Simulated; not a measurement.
# Atoms in Li₂ZrN₂

Li₂ZrN₂ in the trigonal space group P3̄m1, a = 3.233 Å and c = 5.337 Å. Cell and atoms were relaxed with LDA.

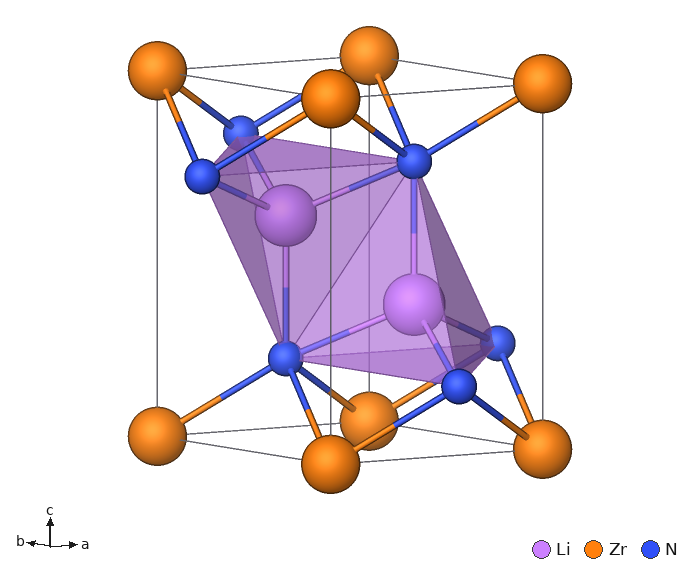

The Li atoms sit inside the shaded polyhedra. The frame is the conventional cell. Atoms beyond the cell are drawn where they complete the neighbours of those inside.

Each Li has four N neighbours, 2.05–2.09 Å away, at the corners of a distorted tetrahedron. Around each Zr lie six N, at the corners of an octahedron, 2.22 Å away. The LiN₄ tetrahedra share edges and corners with one another. The ZrN₆ octahedra share edges with one another. Each N is bound to four Li and three Zr. The bonds link all atoms into one three-dimensional net.

The conventional cell holds 1 formula unit in 48.3 Å³, which makes a density of 4.58 g/cm³. The run says nothing on whether this crystal structure is the stable one.

The run (cell relaxation, LDA, Li2ZrN2, 5 atoms, k-mesh 9×9×5, cutoff 420 eV) took 7.3 s on 1 thread of AMD EPYC 9R45 (Zen 5), shared host.
